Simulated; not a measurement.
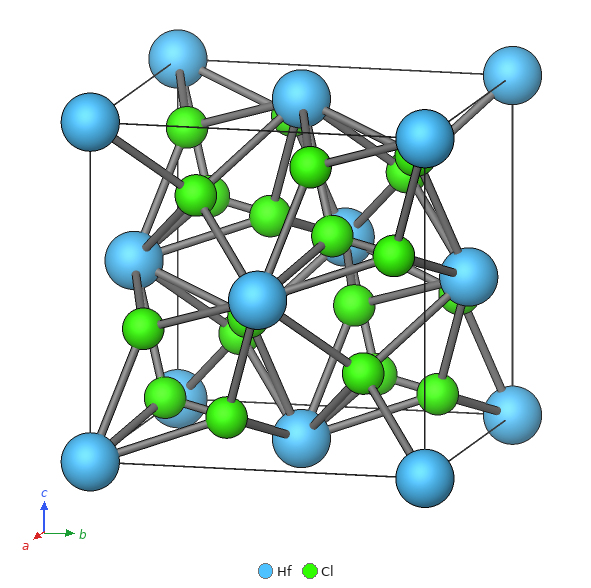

Ball-and-stick representation of a periodic structure, projected slightly off an axis. The conventional unit cell is outlined; an atom on or near a face, edge or corner is repeated at each equivalent position. Cell: a = 7.89 Å, b = 7.89 Å, c = 7.89 Å, α = 90.00°, β = 90.00°, γ = 90.00°.

Origin of the cell: a structure type filled with these elements by a generator (whether the compound takes this form wasn't checked). Earlier steps of the study may have refined or changed the cell and positions. A calculation with the program used it as input.

Question: Describe the crystal.

Answer: Chemical formula HfCl₅. The space group is F-43m (No. 216); the lattice is face-centred cubic. Cell content: 4 Hf, 20 Cl, that is 4 formula units. Each Hf atom is coordinated by 16 Cl at about 3.3 to 3.4 Å. Cl takes two kinds of site: 4c with four Hf in a tetrahedral arrangement at about 3.4 Å; 16e with three Hf at about 3.3 Å. The bonds build a three-dimensional framework.

Method used: DFT PBE, scalar-relativistic, plane waves, PAW. It ran with a kinetic-energy cutoff of 420 eV, k-points about 0.17 Å⁻¹ apart, Gaussian smearing of 0.1 eV, no spin polarisation.

Question: How large a gap does the method give, if there is one?

Answer: A metal: bands cross the Fermi level.

Question: List the Bader charges.

Answer: Hf +2.18 e; Cl -0.57 to -0.40 e.

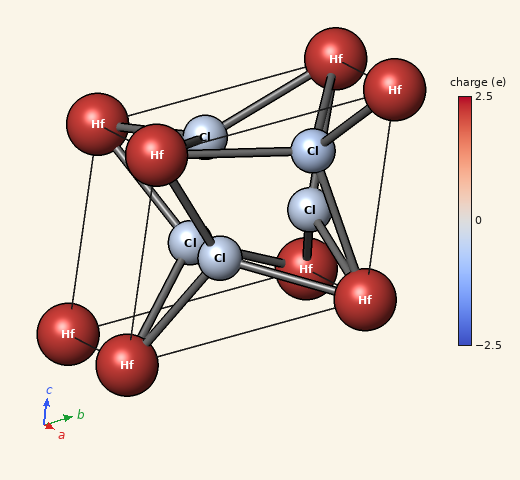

The atoms coloured by those charges. The run's cell of 6 atoms is drawn, so axes and origin can differ from the first picture.

Question: Do the forces and the stress vanish for this geometry?

Answer: Yes. All forces vanish to within 0.01 eV/Å. The pressure is 0.0 GPa, close to zero.

Time and hardware: the PBE single point behind this (6 atoms in its input) took 3.1 min of wall time on one thread of AMD EPYC (Zen 3), with a peak memory of 0.57 GiB. Command: `dft run input.yaml --threads 1 --pin off --max-ram 2560MiB --backend cpu --events-out ev --progress --plain --runs-dir out`. The host was shared, so the time is rough. The program was a development build.
